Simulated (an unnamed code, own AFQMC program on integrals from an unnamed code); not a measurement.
# The palladium atom (triplet): AFQMC on the coupled-cluster ladder, def2-SVP

How near does AFQMC come to the top of the ladder for the palladium atom (triplet)?

The runs use the unnamed code, Gaussian basis, and an in-house AFQMC program on its integrals; all values are calculated; def2-SVP, frozen cores.

The runs, in order: PBE (unrestricted); CCSD(T) on ROHF; r2SCAN (unrestricted); CCSDT(Q) on ROHF; PBE0 (unrestricted); B3LYP (unrestricted); wB97M-V (unrestricted); B2PLYP (unrestricted); CCSDTQ on ROHF; Phaseless AFQMC, CISD trial on ROHF; Phaseless AFQMC, single-determinant trial on ROHF; Free-projection AFQMC, CISD trial on ROHF; CCSD(T) on UHF; CCSDT(Q) on UHF; CCSDTQ on UHF; CCSD(T) on UHF; CCSD(T) on UHF; PBE (unrestricted); r2SCAN (unrestricted); PBE0 (unrestricted); B3LYP (unrestricted); wB97M-V (unrestricted); B2PLYP (unrestricted); Phaseless AFQMC, CISD trial on UHF; Phaseless AFQMC, single-determinant trial on UHF; Free-projection AFQMC, CISD trial on UHF; Free-projection AFQMC, CISD trial on UHF.

4 further runs of the same task are left out: 4 that didn't finish.

**1. The atom**

A free atom, in its lowest state of this spin that the program finds. No spin-orbit coupling is included. Elements past krypton take def2 core potentials.

1 atom, charge 0, spin multiplicity 3.

**2. PBE (unrestricted)**

in.yaml

```yaml
crystal:
  periodic: [false, false, false]
  atoms:
    - {symbol: Pd, position_ang: [0.000000, 0.000000, 0.000000]}
basis:
  gaussian: {orbitals: def2-SVP}
magnetization: {spin_polarized: true, initial_magnetization: 2}
hamiltonian: {xc: {name: PBE}}
output: {orbitals: {seedname: orbitals}}
```

On the command line:

```bash
dft run in.yaml --threads 1 --pin off --events-out ev --progress --plain --max-ram 8192MiB --backend cpu
```

Standard output (excerpt; [...] marks lines left out):

```text
Functional definition: PBE
  name "PBE"
  cite "Perdew, Burke & Ernzerhof, Phys. Rev. Lett. 77, 3865 (1996) doi:10.1103/PhysRevLett.77.3865"
  parent pbe
[...]
284 factors; their error is unknown
[...]
mean field -3478.12837818 eV, -127.8188603379 hartree, gradient 3.4e-6 eV, S^2 2.000538; 11 other end points of the search recorded, 0 dependent functions left out
reference -3478.12841368 eV, -127.8188616427 hartree; 10, 8 occupied and 21, 23 virtual orbitals, 284 factors
Total energy: -3478.12841368 eV, -127.8188616427 hartree
```

Run time: 4.4 s. Hardware: 1 thread of AMD EPYC 7R13 (Zen 3), shared host; peak memory 1.6 GiB.

From the report: ⟨S²⟩ of the determinant 2.001 (pure triplet: 2.00).

**3. CCSD(T) on ROHF**

in.yaml

```yaml
crystal:
  periodic: [false, false, false]
  atoms:
    - {symbol: Pd, position_ang: [0.000000, 0.000000, 0.000000]}
basis:
  gaussian: {orbitals: def2-SVP}
magnetization: {spin_polarized: false, initial_magnetization: 2}
correlation: {method: ccsd_t, electrons: outside_noble_gas, hamiltonian_folder: ham}
```

On the command line:

```bash
dft run in.yaml --threads 1 --pin off --events-out ev --progress --plain --max-ram 24576MiB --backend cuda --devices 0, --max-vram 18GiB
```

Standard output (excerpt; [...] marks lines left out):

```text
Functional definition: HF
  name "HF"
  cite "Fock, Z. Phys. 61, 126 (1930) doi:10.1007/BF01340294"
  parent pbe
[...]
226 factors; integrals over basis functions are off by at most 7.3e-5 eV
[...]
mean field -3455.84569293 eV, -126.9999867589 hartree, gradient 9.0e-7 eV, S^2 2.000000; 16 other end points of the search recorded, 0 dependent functions left out
[...]
4 core orbitals not correlated: weight in the atoms' cores, before any rotation towards them, 1.000 or more for the frozen orbitals, at most 0.000 for the correlated occupied ones
reference -3455.84569293 eV, -126.9999867589 hartree; 6, 4 occupied and 21, 23 virtual orbitals, 226 factors
second order -5.10547687 eV of doubles, -0.00068196 eV of singles
cycle   1  -5.08078359 eV  change   -2.3e-6 eV  update   1.0e-6
perturbative correction -0.12775295 eV, -0.0046948342 hartree
Total energy: -3461.05422947 eV, -127.1913969462 hartree
```

Run time: 7.5 s. Hardware: 1 × NVIDIA H100 80GB HBM3 with 1 thread of AMD EPYC 7R13 (Zen 3), shared host; peak host memory 1.6 GiB.

From the report: correlation -5.2085 eV; T1 0.012; largest double amplitude 0.03.

This run also writes the integrals to the folder ham.

**4. r2SCAN (unrestricted)**

in.yaml

```yaml
crystal:
  periodic: [false, false, false]
  atoms:
    - {symbol: Pd, position_ang: [0.000000, 0.000000, 0.000000]}
basis:
  gaussian: {orbitals: def2-SVP}
magnetization: {spin_polarized: true, initial_magnetization: 2}
hamiltonian: {xc: {name: r2SCAN}}
```

On the command line:

```bash
dft run in.yaml --threads 1 --pin off --events-out ev --progress --plain --max-ram 8192MiB --backend cpu
```

Standard output (excerpt; [...] marks lines left out):

```text
Functional definition: r2SCAN
  name "r2SCAN"
  cite "Furness, Kaplan, Ning, Perdew & Sun, J. Phys. Chem. Lett. 11, 8208 (2020) doi:10.1021/acs.jpclett.0c02405"
  cite "Furness, Kaplan, Ning, Perdew & Sun, J. Phys. Chem. Lett. 11, 9248 (2020) doi:10.1021/acs.jpclett.0c03077"
  parent r2scan
[...]
284 factors; their error is unknown
[...]
mean field -3478.78916583 eV, -127.8431438362 hartree, gradient 9.5e-6 eV, S^2 2.001380; 10 other end points of the search recorded, 0 dependent functions left out
reference -3478.78918505 eV, -127.8431445425 hartree; 10, 8 occupied and 21, 23 virtual orbitals, 284 factors
Total energy: -3478.78918505 eV, -127.8431445425 hartree
```

Wall time 9.5 s (1 thread of AMD EPYC 7R13 (Zen 3), shared host); peak memory 1.6 GiB.

From the report: ⟨S²⟩ of the determinant 2.001 (pure triplet: 2.00).

**5. CCSDT(Q) on ROHF**

in.yaml

```yaml
crystal:
  periodic: [false, false, false]
  atoms:
    - {symbol: Pd, position_ang: [0.000000, 0.000000, 0.000000]}
basis:
  gaussian: {orbitals: def2-SVP}
magnetization: {spin_polarized: false, initial_magnetization: 2}
correlation: {method: ccsdt_q, electrons: outside_noble_gas}
```

On the command line:

```bash
dft run in.yaml --threads 1 --pin off --events-out ev --progress --plain --max-ram 24576MiB --backend cuda --devices 0, --max-vram 18GiB
```

Standard output:

```text
Functional definition: HF
  name "HF"
  cite "Fock, Z. Phys. 61, 126 (1930) doi:10.1007/BF01340294"
  parent pbe
  exchange = exact_x
  correlation = 0
301 factors; integrals over basis functions are off by at most 4.0e-8 eV
mean field evaluation 1: about -3454.9262 eV, gradient 2.0e1 eV
mean field evaluation 2: about -3454.9262 eV, gradient 2.0e1 eV
mean field evaluation 4: about -3455.8377 eV, gradient 6.5e-1 eV
mean field evaluation 8: about -3455.8438 eV, gradient 5.3e-2 eV
mean field evaluation 16: about -3455.8440 eV, gradient 8.7e-1 eV
mean field evaluation 32: about -3453.6627 eV, gradient 4.9e-1 eV
mean field evaluation 64: about -3454.9262 eV, gradient 2.0e1 eV
mean field evaluation 96: about -3455.8438 eV, gradient 1.4e-6 eV
mean field evaluation 128: about -3455.8438 eV, gradient 2.5e-3 eV
mean field evaluation 160: about -3455.7947 eV, gradient 5.8e0 eV
mean field evaluation 192: about -3455.8438 eV, gradient 1.3e-3 eV
mean field evaluation 224: about -3455.8457 eV, gradient 4.1e-4 eV
mean field evaluation 256: about -3455.8430 eV, gradient 2.0e-1 eV
mean field evaluation 288: about -3453.3275 eV, gradient 1.8e-3 eV
mean field evaluation 320: about -3453.6708 eV, gradient 2.6e-2 eV
mean field evaluation 352: about -3453.1724 eV, gradient 1.7e0 eV
mean field evaluation 384: about -3452.7646 eV, gradient 1.7e-2 eV
mean field evaluation 416: about -3452.8319 eV, gradient 1.0e0 eV
mean field evaluation 448: about -3452.6016 eV, gradient 8.4e-5 eV
mean field evaluation 480: about -3453.2565 eV, gradient 8.8e0 eV
mean field evaluation 512: about -3455.8440 eV, gradient 3.5e-3 eV
mean field evaluation 544: about -3455.8455 eV, gradient 5.8e-2 eV
mean field evaluation 576: about -3453.6707 eV, gradient 3.6e-2 eV
mean field evaluation 608: about -3453.3275 eV, gradient 1.7e-4 eV
mean field evaluation 640: about -3453.6708 eV, gradient 1.0e-1 eV
mean field evaluation 672: about -3452.8349 eV, gradient 4.4e-3 eV
mean field evaluation 704: about -3452.8349 eV, gradient 7.6e-3 eV
mean field evaluation 736: about -3452.7558 eV, gradient 1.3e0 eV
mean field evaluation 768: about -3452.7646 eV, gradient 6.7e-4 eV
mean field evaluation 800: about -3452.8349 eV, gradient 1.0e-2 eV
mean field evaluation 832: about -3452.7836 eV, gradient 2.9e-1 eV
mean field evaluation 864: about -3455.8438 eV, gradient 5.1e-6 eV
mean field evaluation 896: about -3455.8435 eV, gradient 2.7e-1 eV
mean field evaluation 928: about -3453.6623 eV, gradient 6.5e-1 eV
mean field evaluation 960: about -3453.6708 eV, gradient 2.8e-4 eV
mean field evaluation 992: about -3452.0555 eV, gradient 9.9e0 eV
mean field evaluation 1024: about -3452.7646 eV, gradient 6.6e-4 eV
mean field evaluation 1056: about -3452.7646 eV, gradient 5.5e-4 eV
mean field evaluation 1088: about -3455.8337 eV, gradient 2.2e-1 eV
mean field -3455.84569343 eV, -126.9999867771 hartree, gradient 9.9e-7 eV, S^2 2.000000; 16 other end points of the search recorded, 0 dependent functions left out
mean field evaluation 1120: about -3455.9156 eV, gradient 8.6e-2 eV
mean field evaluation 1152: about -3455.9126 eV, gradient 6.8e-1 eV
mean field evaluation 1184: about -3455.9161 eV, gradient 5.4e-4 eV
determinant -3455.84569343 eV, -126.9999867771 hartree, with singles and doubles -3460.92630939 eV, -127.1866959701 hartree
determinant -3455.84384983 eV, -126.9999190262 hartree, with singles and doubles -3460.92610219 eV, -127.1866883556 hartree
determinant -3453.67083135 eV, -126.9200620700 hartree, with singles and doubles -3458.71128922 eV, -127.1052954801 hartree
determinant -3453.32749579 eV, -126.9074447207 hartree, with singles and doubles -3458.51762941 eV, -127.0981786134 hartree
determinant -3452.83494631 eV, -126.8893438612 hartree, with singles and doubles -3457.55248588 eV, -127.0627102428 hartree
determinant -3452.76461923 eV, -126.8867593888 hartree, with singles and doubles -3457.50526153 eV, -127.0609747801 hartree
determinant -3452.60160427 eV, -126.8807686993 hartree, with singles and doubles -3457.33310051 eV, -127.0546479791 hartree
determinant -3455.84569343 eV, -126.9999867771 hartree, with singles and doubles -3460.92649779 eV, -127.1867028937 hartree
determinant -3455.84384983 eV, -126.9999190262 hartree, with singles and doubles -3460.92630622 eV, -127.1866958535 hartree
mean field evaluation 1216: about -3455.8455 eV, gradient 2.2e-2 eV
4 core orbitals not correlated: weight in the atoms' cores, before any rotation towards them, 1.000 or more for the frozen orbitals, at most 0.000 for the correlated occupied ones
reference -3455.84569343 eV, -126.9999867771 hartree; 6, 4 occupied and 21, 23 virtual orbitals, 301 factors
second order -5.10549834 eV of doubles, -0.00068195 eV of singles
cycle   1  -4.99861191 eV  change    1.1e-1 eV  update   5.6e-2
cycle   2  -5.14074194 eV  change   -1.4e-1 eV  update   2.8e-2
cycle   3  -5.22390118 eV  change   -8.3e-2 eV  update   1.3e-2
cycle   4  -5.21007611 eV  change    1.4e-2 eV  update   3.7e-3
cycle   5  -5.20423547 eV  change    5.8e-3 eV  update   1.5e-3
cycle   6  -5.20450062 eV  change   -2.7e-4 eV  update   7.4e-4
cycle   7  -5.20654450 eV  change   -2.0e-3 eV  update   3.1e-4
cycle   8  -5.20645198 eV  change    9.3e-5 eV  update   9.3e-5
cycle   9  -5.20630781 eV  change    1.4e-4 eV  update   4.6e-5
cycle  10  -5.20632832 eV  change   -2.1e-5 eV  update   1.7e-5
cycle  11  -5.20633301 eV  change   -4.7e-6 eV  update   6.1e-6
cycle  12  -5.20633442 eV  change   -1.4e-6 eV  update   3.3e-6
cycle  13  -5.20633477 eV  change   -3.6e-7 eV  update   1.6e-6
cycle  14  -5.20633464 eV  change    1.3e-7 eV  update   5.0e-7
perturbative correction -0.00014371 eV, -0.0000052812 hartree
Total energy: -3461.05217178 eV, -127.1913213274 hartree
```

It took 9 s on 1 × NVIDIA H100 80GB HBM3 with 1 thread of AMD EPYC 7R13 (Zen 3), shared host; peak host memory 1.6 GiB.

From the report: correlation -5.2065 eV; T1 0.012; largest double amplitude 0.03.

**6. PBE0 (unrestricted)**

in.yaml

```yaml
crystal:
  periodic: [false, false, false]
  atoms:
    - {symbol: Pd, position_ang: [0.000000, 0.000000, 0.000000]}
basis:
  gaussian: {orbitals: def2-SVP}
magnetization: {spin_polarized: true, initial_magnetization: 2}
hamiltonian: {xc: {name: PBE0}}
output: {orbitals: {seedname: orbitals}}
```

On the command line:

```bash
dft run in.yaml --threads 1 --pin off --events-out ev --progress --plain --max-ram 8192MiB --backend cpu
```

Standard output (excerpt; [...] marks lines left out):

```text
Functional definition: PBE0
  name "PBE0"
  cite "Adamo & Barone, J. Chem. Phys. 110, 6158 (1999) doi:10.1063/1.478522"
  cite "Perdew, Burke & Ernzerhof, Phys. Rev. Lett. 77, 3865 (1996) doi:10.1103/PhysRevLett.77.3865"
  parent pbe
[...]
226 factors; integrals over basis functions are off by at most 7.3e-5 eV
[...]
mean field -3477.57173959 eV, -127.7984042470 hartree, gradient 4.0e-6 eV, S^2 2.000629; 10 other end points of the search recorded, 0 dependent functions left out
reference -3477.57176559 eV, -127.7984052025 hartree; 10, 8 occupied and 21, 23 virtual orbitals, 226 factors
Total energy: -3477.57176559 eV, -127.7984052025 hartree
```

Wall time 4.3 s (1 thread of AMD EPYC 7R13 (Zen 3), shared host); peak memory 1.6 GiB.

From the report: ⟨S²⟩ of the determinant 2.001 (pure triplet: 2.00).

**7. B3LYP (unrestricted)**

Edit in.yaml of step 6 so:

```diff
@@ -7,3 +7,2 @@
 magnetization: {spin_polarized: true, initial_magnetization: 2}
-hamiltonian: {xc: {name: PBE0}}
-output: {orbitals: {seedname: orbitals}}
+hamiltonian: {xc: {name: B3LYP}}
```

Same command.

Standard output (excerpt; [...] marks lines left out):

```text
Functional definition: B3LYP
  name "B3LYP"
  cite "Stephens, Devlin, Chabalowski & Frisch, J. Phys. Chem. 98, 11623 (1994) doi:10.1021/j100096a001"
  cite "Becke, Phys. Rev. A 38, 3098 (1988) doi:10.1103/PhysRevA.38.3098"
  cite "Lee, Yang & Parr, Phys. Rev. B 37, 785 (1988) doi:10.1103/PhysRevB.37.785"
  cite "Vosko, Wilk & Nusair, Can. J. Phys. 58, 1200 (1980) doi:10.1139/p80-159"
[...]
226 factors; integrals over basis functions are off by at most 7.3e-5 eV
[...]
mean field -3479.14635315 eV, -127.8562702283 hartree, gradient 3.4e-6 eV, S^2 2.000283; 14 other end points of the search recorded, 0 dependent functions left out
reference -3479.14650717 eV, -127.8562758884 hartree; 10, 8 occupied and 21, 23 virtual orbitals, 226 factors
Total energy: -3479.14650717 eV, -127.8562758884 hartree
```

Run time: 7.5 s. Hardware: 1 thread of AMD EPYC 7R13 (Zen 3), shared host; peak memory 1.6 GiB.

From the report: ⟨S²⟩ of the determinant 2.000 (pure triplet: 2.00).

**8. wB97M-V (unrestricted)**

Edit in.yaml of step 7 so:

```diff
@@ -7,2 +7,3 @@
 magnetization: {spin_polarized: true, initial_magnetization: 2}
-hamiltonian: {xc: {name: B3LYP}}
+hamiltonian: {xc: {name: wB97M-V}}
+output: {orbitals: {seedname: orbitals}}
```

The command is unchanged.

Standard output (excerpt; [...] marks lines left out):

```text
Functional definition: wB97M-V
  name "wB97M-V"
  cite "Mardirossian & Head-Gordon, J. Chem. Phys. 144, 214110 (2016) doi:10.1063/1.4952647"
  cite "Becke, J. Chem. Phys. 107, 8554 (1997) doi:10.1063/1.475007"
  cite "Vydrov & Van Voorhis, J. Chem. Phys. 133, 244103 (2010) doi:10.1063/1.3521275"
  # Of w^i u^j: cxij and so on, Table III.
[...]
  gx(w, u) = 1 - cx + cx01*u + cx10*w
[...]
226 factors; integrals over basis functions are off by at most 7.3e-5 eV
69 factors; integrals over basis functions are off by at most 2.4e-5 eV
[...]
mean field -3475.55626043 eV, -127.7243367543 hartree, gradient 6.8e-6 eV, S^2 2.000602; 1 other end points of the search recorded, 0 dependent functions left out
reference -3475.55629191 eV, -127.7243379110 hartree; 10, 8 occupied and 21, 23 virtual orbitals, 226 factors
Total energy: -3475.55629191 eV, -127.7243379110 hartree
```

It took 5.5 s on 1 thread of AMD EPYC 7R13 (Zen 3), shared host; peak memory 1.6 GiB.

From the report: ⟨S²⟩ of the determinant 2.001 (pure triplet: 2.00).

**9. B2PLYP (unrestricted)**

Edit in.yaml of step 8 so:

```diff
@@ -7,3 +7,3 @@
 magnetization: {spin_polarized: true, initial_magnetization: 2}
-hamiltonian: {xc: {name: wB97M-V}}
-output: {orbitals: {seedname: orbitals}}
+hamiltonian: {xc: {name: B2PLYP}}
+correlation: {electrons: outside_noble_gas}
```

The command is unchanged.

Standard output (excerpt; [...] marks lines left out):

```text
Functional definition: B2PLYP
  name "B2PLYP"
  cite "Grimme, J. Chem. Phys. 124, 034108 (2006) doi:10.1063/1.2148954"
  cite "Becke, Phys. Rev. A 38, 3098 (1988) doi:10.1103/PhysRevA.38.3098"
  cite "Lee, Yang & Parr, Phys. Rev. B 37, 785 (1988) doi:10.1103/PhysRevB.37.785"
[...]
226 factors; integrals over basis functions are off by at most 7.3e-5 eV
[...]
mean field -3470.30292277 eV, -127.5312801559 hartree, gradient 8.1e-7 eV, S^2 2.000599; 6 other end points of the search recorded, 0 dependent functions left out
4 core orbitals not correlated: weight in the atoms' cores, before any rotation towards them, 1.000 or more for the frozen orbitals, at most 0.000 for the correlated occupied ones
reference -3470.30302002 eV, -127.5312837298 hartree; 6, 4 occupied and 21, 23 virtual orbitals, 226 factors
second order -6.01134201 eV of doubles, -0.00000000 eV of singles
Total energy: -3471.92608236 eV, -127.5909301708 hartree
```

It took 3.7 s on 1 thread of AMD EPYC 7R13 (Zen 3), shared host; peak memory 1.6 GiB.

From the report: ⟨S²⟩ of the determinant 2.001 (pure triplet: 2.00).

**10. CCSDTQ on ROHF**

in.yaml

```yaml
crystal:
  periodic: [false, false, false]
  atoms:
    - {symbol: Pd, position_ang: [0.000000, 0.000000, 0.000000]}
basis:
  gaussian: {orbitals: def2-SVP}
magnetization: {spin_polarized: false, initial_magnetization: 2}
correlation: {method: ccsdtq, electrons: outside_noble_gas}
```

On the command line:

```bash
dft run in.yaml --threads 1 --pin off --events-out ev --progress --plain --max-ram 24576MiB --backend cuda --devices 0, --max-vram 18GiB
```

Standard output (excerpt; [...] marks lines left out):

```text
Functional definition: HF
  name "HF"
  cite "Fock, Z. Phys. 61, 126 (1930) doi:10.1007/BF01340294"
  parent pbe
[...]
301 factors; integrals over basis functions are off by at most 4.0e-8 eV
[...]
mean field -3455.84569343 eV, -126.9999867771 hartree, gradient 9.9e-7 eV, S^2 2.000000; 16 other end points of the search recorded, 0 dependent functions left out
[...]
4 core orbitals not correlated: weight in the atoms' cores, before any rotation towards them, 1.000 or more for the frozen orbitals, at most 0.000 for the correlated occupied ones
reference -3455.84569343 eV, -126.9999867771 hartree; 6, 4 occupied and 21, 23 virtual orbitals, 301 factors
second order -5.10549834 eV of doubles, -0.00068195 eV of singles
cycle   1  -4.99861191 eV  change    1.1e-1 eV  update   5.6e-2
[...]
cycle  17  -5.20967273 eV  change    1.6e-7 eV  update   1.2e-6
Total energy: -3461.05536616 eV, -127.1914387186 hartree
```

Wall time 31 s (1 × NVIDIA H100 80GB HBM3 with 1 thread of AMD EPYC 7R13 (Zen 3), shared host); peak host memory 1.6 GiB.

From the report: correlation -5.2097 eV; T1 0.012; largest double amplitude 0.03.

**11. Phaseless AFQMC, CISD trial on ROHF**

It reads the integrals that the CCSD(T) run on this determinant wrote.

On the command line:

```bash
afqmc ham --method phaseless --trial cisd --walkers 4000 --populations 20 --least-time 60 --time-step 0.005 --steps-per-block 50 --equilibration-blocks 40 --max-blocks 4000 --target-error 0.00019 --factor-cut 1e-05 --start spin_pure --seed 8612 --release-times 0.24,0.6,1.2,2,3,4.2 --release-step 0.04 --release-every 3 --taylor-order 6
```

Standard output:

```text
orbitals 27  electrons 6 4  factors 208 of 226
reference energy -126.99998676 Eh
CCSD correlation -0.18671541 Eh in 8 cycles, weight of the determinant in the CISD state 0.9458
energy of the start -127.186700 Eh
 block  time / (1/Eh)  mean weight  energy / Eh
     1     0.250  1.0000  -127.186159
     2     0.500  0.9999  -127.187883
     3     0.750  1.0001  -127.188318
     4     1.000  0.9998  -127.189198
     5     1.250  1.0002  -127.190121
     6     1.500  0.9998  -127.190173
     7     1.750  0.9999  -127.190223
     8     2.000  1.0001  -127.190858
     9     2.250  0.9998  -127.190905
    10     2.500  1.0005  -127.190628
    11     2.750  1.0000  -127.190647
    13     3.250  0.9999  -127.191129
    15     3.750  1.0003  -127.191216
    17     4.250  1.0001  -127.191031
    19     4.750  0.9998  -127.190437
    21     5.250  0.9997  -127.190710
    23     5.750  1.0000  -127.190984
    25     6.250  1.0000  -127.191075
    27     6.750  1.0001  -127.191027
    29     7.250  1.0001  -127.191000
    31     7.750  1.0000  -127.191214
    33     8.250  0.9997  -127.191441
    35     8.750  1.0000  -127.191588
    37     9.250  0.9990  -127.191171
    39     9.750  0.9999  -127.191507
    41    10.250  1.0001  -127.191434
    43    10.750  1.0001  -127.191374
    45    11.250  1.0000  -127.191331
    47    11.750  0.9999  -127.191145
    49    12.250  1.0001  -127.191369
    51    12.750  0.9996  -127.191221
    53    13.250  1.0003  -127.191029
    55    13.750  1.0008  -127.190607
    57    14.250  0.9998  -127.190820
    59    14.750  1.0000  -127.191293
    61    15.250  1.0002  -127.191082
    63    15.750  0.9998  -127.191208
    65    16.250  1.0002  -127.190955
    67    16.750  0.9999  -127.190616
    69    17.250  0.9992  -127.191202
    71    17.750  1.0002  -127.191577
    73    18.250  1.0000  -127.190743
    75    18.750  1.0000  -127.190723
    77    19.250  0.9999  -127.191120
    79    19.750  0.9999  -127.191247
    81    20.250  0.9999  -127.190921
    83    20.750  1.0001  -127.190506
    85    21.250  0.9999  -127.190765
    87    21.750  1.0002  -127.191200
    89    22.250  0.9999  -127.190916
error from the spread of 20 populations
released: time / (1/Eh)  energy / Eh  error  mean overlap
  0.24  -127.191080  0.000066  0.9992
  0.60  -127.191292  0.000072  0.9963
  1.20  -127.191334  0.000068  0.9992
  2.00  -127.191305  0.000064  0.9945
  3.00  -127.191303  0.000117  0.9914
  4.20  -127.191694  0.000214  0.9808
energy -127.191064 +/- 0.000062 Eh
```

Energy -3461.0452 ± 0.0017 eV. Caveats: constraint bias not in the error.

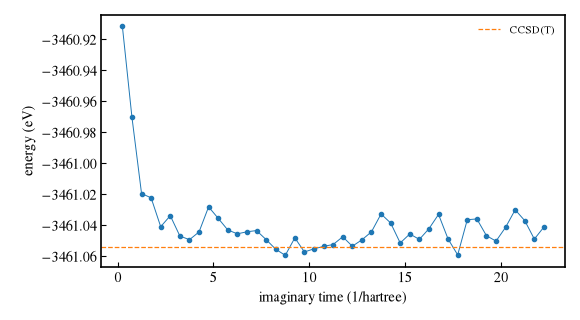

Block energies along the walk.

[end of part 1 of 3]
